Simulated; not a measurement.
# BH₂− (triplet): one geometry, many settings at scale of all distances = 1.323

Aim: run BH₂− (triplet) at one geometry under a spread of methods and options, and see what each costs and gives.

Method: the settings change from run to run; program: unnamed code, Gaussian basis.

17 further runs of the same task are left out: 12 that didn't finish, 5 set aside as unsound or not needed.

## Step 1: What is computed

The geometry derives from a PBE0/def2-TZVPD stationary point (not a proven minimum). All distances are scaled together.

3 atoms, charge -1, spin multiplicity 3.

Atoms are counted from 1 here; the program's logs count them from 0.

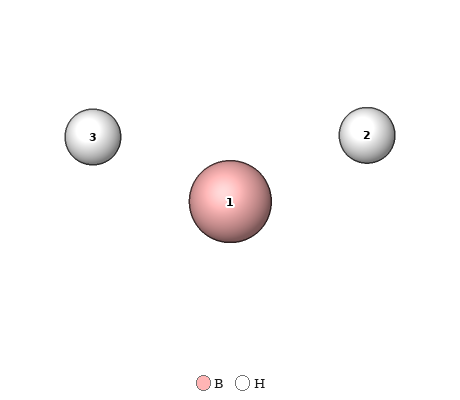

The geometry (boron pink, hydrogen white); atoms are numbered from 1 in the order of the file.

## Step 2: BCCD on UHF/6-31++G**

Input file in.yaml:

```yaml
crystal:
  periodic: [false, false, false]
  atoms:
    - {symbol: B, position_ang: [0.000000, -0.108346, 0.000000]}
    - {symbol: H, position_ang: [0.000000, 0.581049, -1.443490]}
    - {symbol: H, position_ang: [0.000000, 0.581049, 1.443490]}
basis:
  gaussian: {orbitals: "6-31++G**"}
total_charge: -1
magnetization: {spin_polarized: true, initial_magnetization: 2}
correlation: {method: bccd, electrons: valence, diis_vectors: 2}
scf: {lower_state_search: full}
```

The run is started by

```sh
> dft run in.yaml --threads 1 --pin off --events-out ev --progress --plain --max-ram 2393MiB
```

Standard output:

```text
Functional definition: HF
  name "HF"
  cite "Fock, Z. Phys. 61, 126 (1930) doi:10.1007/BF01340294"
  parent pbe
  exchange = exact_x
  correlation = 0
283 factors; integrals over basis functions are off by at most 2.3e-4 eV
mean field evaluation 1: about -696.3133 eV, gradient 9.5e0 eV
mean field evaluation 2: about -696.3135 eV, gradient 9.5e0 eV
mean field evaluation 4: about -698.1666 eV, gradient 2.5e0 eV
mean field evaluation 8: about -698.4310 eV, gradient 1.0e-1 eV
mean field evaluation 16: about -696.3129 eV, gradient 9.5e0 eV
mean field evaluation 32: about -680.6699 eV, gradient 2.0e1 eV
mean field evaluation 64: about -695.7369 eV, gradient 4.1e-5 eV
mean field evaluation 96: about -696.6699 eV, gradient 1.0e-3 eV
mean field evaluation 128: about -696.6699 eV, gradient 5.0e-4 eV
mean field evaluation 160: about -695.7293 eV, gradient 7.5e-2 eV
mean field -698.43118971 eV, -25.6668728081 hartree, gradient 6.5e-7 eV, S^2 2.009833; 6 other end points of the search recorded, 0 dependent functions left out
determinant -698.43118971 eV, -25.6668728081 hartree, with singles and doubles -701.16991440 eV, -25.7675190841 hartree
determinant -696.66991348 eV, -25.6021471006 hartree, with singles and doubles -699.42787032 eV, -25.7035001451 hartree
determinant -695.73693367 eV, -25.5678607250 hartree, with singles and doubles -698.33618811 eV, -25.6633815639 hartree
1 core orbitals not correlated: weight in the atoms' cores, before any rotation towards them, 1.000 or more for the frozen orbitals, at most 0.000 for the correlated occupied ones
reference -698.43118971 eV, -25.6668728081 hartree; 4, 2 occupied and 26, 28 virtual orbitals, 283 factors
second order -2.15375906 eV of doubles, -0.00000000 eV of singles
cycle   1  -2.73262699 eV  change    6.1e-3 eV  update   5.5e-3
cycle   2  -2.73014954 eV  change    2.5e-3 eV  update   1.5e-3
cycle   3  -2.73006493 eV  change    8.5e-5 eV  update   9.6e-4
cycle   4  -2.73008101 eV  change   -1.6e-5 eV  update   4.6e-4
cycle   5  -2.73029237 eV  change   -2.1e-4 eV  update   2.0e-4
cycle   6  -2.73032316 eV  change   -3.1e-5 eV  update   6.0e-5
cycle   7  -2.73035451 eV  change   -3.1e-5 eV  update   2.4e-5
cycle   8  -2.73035424 eV  change    2.7e-7 eV  update   1.1e-5
cycle   9  -2.73035759 eV  change   -3.4e-6 eV  update   6.9e-6
Total energy: -701.16154730 eV, -25.7672115988 hartree
```

It took 0.72 s on 1 thread of AMD EPYC 7R43, shared host.

From the report: ⟨S²⟩ of the determinant 2.010 (pure triplet: 2.00); correlation -2.7304 eV; largest double amplitude 0.05.

## Step 3: BCCD on ROHF/STO-3G

Input file in.yaml:

```yaml
crystal:
  periodic: [false, false, false]
  atoms:
    - {symbol: B, position_ang: [0.000000, -0.108346, 0.000000]}
    - {symbol: H, position_ang: [0.000000, 0.581049, -1.443490]}
    - {symbol: H, position_ang: [0.000000, 0.581049, 1.443490]}
basis:
  gaussian: {orbitals: STO-3G}
total_charge: -1
magnetization: {spin_polarized: false, initial_magnetization: 2}
correlation: {method: bccd, electrons: valence}
output: {forces: true}
```

Same command.

Standard output:

```text
Functional definition: HF
  name "HF"
  cite "Fock, Z. Phys. 61, 126 (1930) doi:10.1007/BF01340294"
  parent pbe
  exchange = exact_x
  correlation = 0
84 factors; integrals over basis functions are off by at most 1.4e-5 eV
mean field evaluation 1: about -680.9079 eV, gradient 7.6e0 eV
mean field evaluation 2: about -680.9407 eV, gradient 7.5e0 eV
mean field evaluation 4: about -682.5040 eV, gradient 6.4e-1 eV
mean field evaluation 8: about -682.5030 eV, gradient 3.5e-5 eV
mean field evaluation 16: about -682.5015 eV, gradient 2.8e-1 eV
mean field -682.50300365 eV, -25.0815227669 hartree, gradient 1.0e-6 eV, S^2 2.000000; 0 other end points of the search recorded, 0 dependent functions left out
1 core orbitals not correlated: weight in the atoms' cores, before any rotation towards them, 1.000 or more for the frozen orbitals, at most 0.000 for the correlated occupied ones
reference -682.50300365 eV, -25.0815227669 hartree; 4, 2 occupied and 2, 4 virtual orbitals, 84 factors
second order -0.91904060 eV of doubles, -0.00672491 eV of singles
cycle   1  -1.28713517 eV  change   -3.6e-1 eV  update   6.4e-2
cycle   2  -1.55146773 eV  change   -2.6e-1 eV  update   3.2e-2
cycle   3  -1.56428889 eV  change   -1.3e-2 eV  update   1.0e-2
cycle   4  -1.57113223 eV  change   -6.8e-3 eV  update   3.5e-3
cycle   5  -1.57087027 eV  change    2.6e-4 eV  update   1.4e-3
cycle   6  -1.57024120 eV  change    6.3e-4 eV  update   8.0e-4
cycle   7  -1.57161721 eV  change   -1.4e-3 eV  update   2.4e-4
cycle   8  -1.57121981 eV  change    4.0e-4 eV  update   7.9e-5
cycle   9  -1.57126676 eV  change   -4.7e-5 eV  update   1.6e-5
cycle  10  -1.57124830 eV  change    1.8e-5 eV  update   7.4e-6
cycle  11  -1.57125571 eV  change   -7.4e-6 eV  update   2.8e-6
cycle  12  -1.57125630 eV  change   -5.9e-7 eV  update   6.2e-7
the calculation of the forces begins
Total energy: -684.07425995 eV, -25.1392653708 hartree
Atom 0 at     0.000000    -0.108346     0.000000 Å, force    -0.000000     2.659358    -0.000000 eV/Å
Atom 1 at     0.000000     0.581049    -1.443490 Å, force     0.000000    -1.329679     4.212036 eV/Å
Atom 2 at     0.000000     0.581049     1.443490 Å, force    -0.000000    -1.329679    -4.212036 eV/Å
Dipole moment:     0.000000    -0.094047    -0.000000 e Å
```

Wall time 0.21 s (1 thread of AMD EPYC 7R43, shared host).

From the report: correlation -1.5713 eV; largest double amplitude 0.08.

## Step 4: MRCISD+Q(relaxed)(2,7)/def2-SVP

in.yaml: that of step 3 with these lines changed.

```diff
@@ -7,6 +7,7 @@
 basis:
-  gaussian: {orbitals: STO-3G}
+  gaussian: {orbitals: def2-SVP}
 total_charge: -1
 magnetization: {spin_polarized: false, initial_magnetization: 2}
-correlation: {method: bccd, electrons: valence}
-output: {forces: true}
+correlation: {method: fic_mrcisd_q_relaxed, electrons: outside_noble_gas, active_space: {window: {electrons: 2, orbitals: 7}}}
+accuracy: high
+scf: {lower_state_search: full}
```

Launched as before.

Standard output:

```text
Functional definition: HF
  name "HF"
  cite "Fock, Z. Phys. 61, 126 (1930) doi:10.1007/BF01340294"
  parent pbe
  exchange = exact_x
  correlation = 0
466 factors; integrals over basis functions are off by at most 2.4e-9 eV
mean field evaluation 1: about -696.1486 eV, gradient 1.0e1 eV
mean field evaluation 2: about -696.1519 eV, gradient 9.9e0 eV
mean field evaluation 4: about -697.6139 eV, gradient 1.6e0 eV
mean field evaluation 8: about -697.6761 eV, gradient 1.7e-4 eV
mean field evaluation 16: about -685.6401 eV, gradient 2.2e1 eV
mean field evaluation 32: about -685.6401 eV, gradient 2.2e1 eV
mean field evaluation 64: about -694.6611 eV, gradient 1.8e0 eV
mean field -697.67614544 eV, -25.6391254431 hartree, gradient 4.7e-8 eV, S^2 2.000000; 5 other end points of the search recorded, 0 dependent functions left out
reference -697.67614544 eV, -25.6391254431 hartree; 5, 3 occupied and 19, 21 virtual orbitals, 466 factors
state -697.80519117 eV, -25.6438677862 hartree
contracted CI cycle   1: correlation 0.00000000 eV, 0.0000000000 hartree, residual 1.14e1 eV
contracted CI cycle   2: correlation -2.38777466 eV, -0.0877491004 hartree, residual 2.61e0 eV
contracted CI cycle   3: correlation -2.56490499 eV, -0.0942585197 hartree, residual 1.13e0 eV
contracted CI cycle   4: correlation -2.59550195 eV, -0.0953829374 hartree, residual 4.05e-1 eV
contracted CI cycle   5: correlation -2.59950677 eV, -0.0955301118 hartree, residual 1.51e-1 eV
contracted CI cycle   6: correlation -2.60022234 eV, -0.0955564084 hartree, residual 7.86e-2 eV
contracted CI cycle   7: correlation -2.60045100 eV, -0.0955648115 hartree, residual 4.28e-2 eV
contracted CI cycle   8: correlation -2.60050823 eV, -0.0955669149 hartree, residual 2.04e-2 eV
contracted CI cycle   9: correlation -2.60051888 eV, -0.0955673062 hartree, residual 7.74e-3 eV
contracted CI cycle  10: correlation -2.60052040 eV, -0.0955673619 hartree, residual 3.03e-3 eV
contracted CI cycle  11: correlation -2.60052062 eV, -0.0955673701 hartree, residual 1.08e-3 eV
contracted CI cycle  12: correlation -2.60052065 eV, -0.0955673711 hartree, residual 3.41e-4 eV
contracted CI cycle  13: correlation -2.60052065 eV, -0.0955673712 hartree, residual 1.06e-4 eV
contracted CI cycle  14: correlation -2.60052065 eV, -0.0955673712 hartree, residual 3.83e-5 eV
contracted CI cycle  15: correlation -2.60052065 eV, -0.0955673712 hartree, residual 1.41e-5 eV
contracted CI cycle  16: correlation -2.60052065 eV, -0.0955673712 hartree, residual 5.14e-6 eV
contracted CI cycle  17: correlation -2.60052065 eV, -0.0955673712 hartree, residual 2.25e-6 eV
state -697.80519117 eV, -25.6438677862 hartree; corrected -700.59421182 eV, -25.7463624047 hartree
WARN: 1 active orbitals are nearly empty or full. The corrections depend on them more than the energy does, and are more stable in an active space without them
Total energy: -700.59421182 eV, -25.7463624047 hartree
```

It took 1.9 s on 1 thread of AMD EPYC 7R43, shared host.

From the report: 18 determinants; active occupations 1.00, 1.00, 0.00, 0.00, 0.00, 0.00, 0.00. The report marks this result as in doubt.

## Step 5: CCSDT(Q)/6-31++G**

Input file in.yaml:

```yaml
crystal:
  periodic: [false, false, false]
  atoms:
    - {symbol: B, position_ang: [0.000000, -0.108346, 0.000000]}
    - {symbol: H, position_ang: [0.000000, 0.581049, -1.443490]}
    - {symbol: H, position_ang: [0.000000, 0.581049, 1.443490]}
basis:
  gaussian: {orbitals: "6-31++G**"}
total_charge: -1
magnetization: {spin_polarized: true, initial_magnetization: 2}
hamiltonian: {xc: {name: B3LYP}}
correlation: {method: ccsdt_q, electrons: outside_noble_gas}
output: {forces: true}
```

Same command.

Standard output:

```text
Functional definition: B3LYP
  name "B3LYP"
  cite "Stephens, Devlin, Chabalowski & Frisch, J. Phys. Chem. 98, 11623 (1994) doi:10.1021/j100096a001"
  cite "Becke, Phys. Rev. A 38, 3098 (1988) doi:10.1103/PhysRevA.38.3098"
  cite "Lee, Yang & Parr, Phys. Rev. B 37, 785 (1988) doi:10.1103/PhysRevB.37.785"
  cite "Vosko, Wilk & Nusair, Can. J. Phys. 58, 1200 (1980) doi:10.1139/p80-159"
  parameter a0 = 0.2
  parameter ax = 0.72
  parameter ac = 0.81
  exchange = (1 - a0 - ax)*slater_x + ax*b88_x + a0*exact_x
  correlation = (1 - ac)*vwn_rpa_c + ac*lyp_c
500 factors; integrals over basis functions are off by at most 2.1e-7 eV
mean field evaluation 1: about -703.8569 eV, gradient 6.4e0 eV
mean field evaluation 2: about -703.8538 eV, gradient 6.4e0 eV
mean field evaluation 4: about -704.3703 eV, gradient 5.9e-1 eV
mean field evaluation 8: about -704.3822 eV, gradient 2.2e-2 eV
mean field evaluation 16: about -704.3822 eV, gradient 4.0e-6 eV
mean field -704.38218641 eV, -25.8855679033 hartree, gradient 4.0e-6 eV, S^2 2.002594; 0 other end points of the search recorded, 0 dependent functions left out
1 core orbitals not correlated: weight in the atoms' cores, before any rotation towards them, 1.000 or more for the frozen orbitals, at most 0.000 for the correlated occupied ones
reference -698.19582358 eV, -25.6582232624 hartree; 4, 2 occupied and 26, 28 virtual orbitals, 500 factors
second order -2.35526207 eV of doubles, -0.14252673 eV of singles
cycle   1  -2.76034428 eV  change   -2.7e-1 eV  update   6.5e-2
cycle   2  -2.97506544 eV  change   -2.1e-1 eV  update   3.0e-2
cycle   3  -3.06144133 eV  change   -8.6e-2 eV  update   1.5e-2
cycle   4  -3.06357271 eV  change   -2.1e-3 eV  update   6.0e-3
cycle   5  -3.06942011 eV  change   -5.8e-3 eV  update   2.3e-3
cycle   6  -3.06827688 eV  change    1.1e-3 eV  update   1.2e-3
cycle   7  -3.06806193 eV  change    2.1e-4 eV  update   5.5e-4
cycle   8  -3.06848552 eV  change   -4.2e-4 eV  update   3.0e-4
cycle   9  -3.06837924 eV  change    1.1e-4 eV  update   1.4e-4
cycle  10  -3.06826348 eV  change    1.2e-4 eV  update   5.5e-5
cycle  11  -3.06828071 eV  change   -1.7e-5 eV  update   2.6e-5
cycle  12  -3.06828536 eV  change   -4.7e-6 eV  update   1.3e-5
cycle  13  -3.06829208 eV  change   -6.7e-6 eV  update   4.6e-6
cycle  14  -3.06828884 eV  change    3.2e-6 eV  update   2.2e-6
cycle  15  -3.06828694 eV  change    1.9e-6 eV  update   9.6e-7
cycle  16  -3.06828632 eV  change    6.2e-7 eV  update   5.2e-7
cycle  17  -3.06828613 eV  change    1.9e-7 eV  update   2.6e-7
perturbative correction -0.00288878 eV, -0.0001061606 hartree
the calculation of the forces begins
Total energy: -701.26699849 eV, -25.7710868585 hartree
Atom 0 at     0.000000    -0.108346     0.000000 Å, force    -0.000000     2.261623     0.000000 eV/Å
Atom 1 at     0.000000     0.581049    -1.443490 Å, force    -0.000000    -1.130812     2.953519 eV/Å
Atom 2 at     0.000000     0.581049     1.443490 Å, force     0.000000    -1.130812    -2.953519 eV/Å
Dipole moment:     0.000000     0.053355    -0.000000 e Å
```

Run time: 19 s. Hardware: 1 thread of AMD EPYC 7R43, shared host; peak memory 0.4 GiB.

From the report: ⟨S²⟩ of the determinant 2.003 (pure triplet: 2.00); correlation -3.0712 eV; T1 0.020; largest double amplitude 0.06. The orbitals are Kohn-Sham ones, so correlation energy and T1 don't compare with those on Hartree-Fock orbitals.

## Step 6: CCSDT(Q) on UHF/def2-SVPD

Input file in.yaml:

```yaml
crystal:
  periodic: [false, false, false]
  atoms:
    - {symbol: B, position_ang: [0.000000, -0.108346, 0.000000]}
    - {symbol: H, position_ang: [0.000000, 0.581049, -1.443490]}
    - {symbol: H, position_ang: [0.000000, 0.581049, 1.443490]}
basis:
  gaussian: {orbitals: def2-SVPD, fitting: {mean_field: def2-universal-jkfit}}
total_charge: -1
magnetization: {spin_polarized: true, initial_magnetization: 2}
correlation: {method: ccsdt_q, electrons: valence}
scf: {lower_state_search: off}
output: {forces: true}
```

Launched as before.

Standard output:

```text
Functional definition: HF
  name "HF"
  cite "Fock, Z. Phys. 61, 126 (1930) doi:10.1007/BF01340294"
  parent pbe
  exchange = exact_x
  correlation = 0
these checks for a lower state are left out or cut short: starts, cluster_reference, orbital_swaps, neighbouring_geometries, increment
111 factors; integrals over basis functions are off by at most 4.9e-1 eV
mean field evaluation 1: about -696.2129 eV, gradient 8.6e0 eV
mean field evaluation 2: about -697.3606 eV, gradient 3.9e0 eV
mean field evaluation 4: about -697.7529 eV, gradient 8.1e-1 eV
mean field evaluation 8: about -697.7970 eV, gradient 2.6e-5 eV
mean field -697.79700503 eV, -25.6435669509 hartree, gradient 2.5e-6 eV, S^2 2.013908; 0 other end points of the search recorded, 0 dependent functions left out
1 core orbitals not correlated: weight in the atoms' cores, before any rotation towards them, 1.000 or more for the frozen orbitals, at most 0.000 for the correlated occupied ones
reference -697.79700503 eV, -25.6435669509 hartree; 4, 2 occupied and 31, 33 virtual orbitals, 111 factors
second order -2.32688279 eV of doubles, -0.00000000 eV of singles
cycle   1  -2.77320403 eV  change   -4.5e-1 eV  update   6.7e-2
cycle   2  -3.06937268 eV  change   -3.0e-1 eV  update   3.2e-2
cycle   3  -3.11431234 eV  change   -4.5e-2 eV  update   1.3e-2
cycle   4  -3.12475891 eV  change   -1.0e-2 eV  update   6.7e-3
cycle   5  -3.12484615 eV  change   -8.7e-5 eV  update   2.3e-3
cycle   6  -3.12475806 eV  change    8.8e-5 eV  update   9.1e-4
cycle   7  -3.12535475 eV  change   -6.0e-4 eV  update   4.2e-4
cycle   8  -3.12558260 eV  change   -2.3e-4 eV  update   1.9e-4
cycle   9  -3.12543299 eV  change    1.5e-4 eV  update   9.6e-5
cycle  10  -3.12540901 eV  change    2.4e-5 eV  update   5.0e-5
cycle  11  -3.12546471 eV  change   -5.6e-5 eV  update   2.7e-5
cycle  12  -3.12545882 eV  change    5.9e-6 eV  update   1.1e-5
cycle  13  -3.12545489 eV  change    3.9e-6 eV  update   5.8e-6
cycle  14  -3.12544669 eV  change    8.2e-6 eV  update   2.4e-6
cycle  15  -3.12544644 eV  change    2.5e-7 eV  update   9.8e-7
cycle  16  -3.12544743 eV  change   -9.9e-7 eV  update   4.2e-7
cycle  17  -3.12544758 eV  change   -1.5e-7 eV  update   1.8e-7
perturbative correction -0.00236063 eV, -0.0000867517 hartree
the calculation of the forces begins
Total energy: -700.92481324 eV, -25.7585117827 hartree
Atom 0 at     0.000000    -0.108346     0.000000 Å, force    -0.000000     2.021486     0.000000 eV/Å
Atom 1 at     0.000000     0.581049    -1.443490 Å, force     0.000000    -1.010743     2.799209 eV/Å
Atom 2 at     0.000000     0.581049     1.443490 Å, force     0.000000    -1.010743    -2.799209 eV/Å
Dipole moment:    -0.000000     0.027100     0.000000 e Å
Checks for a lower state left out: starts, cluster_reference, orbital_swaps, neighbouring_geometries, increment
```

Wall time 25 s (1 thread of AMD EPYC 7R43, shared host); peak memory 0.56 GiB.

From the report: ⟨S²⟩ of the determinant 2.014 (pure triplet: 2.00); correlation -3.1278 eV; T1 0.022; largest double amplitude 0.05.

## Step 7: All runs side by side

Where basis and cores are those of an earlier FCI/6-31++G** run (-701.2938 eV), and the state is the same kind, the miss against it is given. † marks a result that the program doubts.

```
                                 level         correlated  functions  energy (eV)  from FCI (meV)    time
                 BCCD on UHF/6-31++G**            valence         31    -701.1615           132.3  0.72 s
                   BCCD on ROHF/STO-3G            valence          7    -684.0743                  0.21 s
     MRCISD+Q(relaxed)(2,7)/def2-SVP †  outside noble gas         24    -700.5942                   1.9 s
CCSDT(Q)/6-31++G** (on B3LYP orbitals)  outside noble gas         31    -701.2670            26.8    19 s
             CCSDT(Q) on UHF/def2-SVPD            valence         36    -700.9248                    25 s
```

## Step 8: Results

```
quantity                            value
    runs                                5
quickest      BCCD on ROHF/STO-3G, 0.21 s
 slowest  CCSDT(Q) on UHF/def2-SVPD, 25 s
```

**Reading.** Total energies in different bases, with other cores or another treatment of relativity can't be set against each other. CCSDT(Q) on UHF/def2-SVPD took 119 times as long as BCCD on ROHF/STO-3G; the jobs differ in more than the method. Among the correlated runs with a miss given, it spans +27 to +132 meV. Cores frozen from Kohn-Sham orbitals shift the total energy.
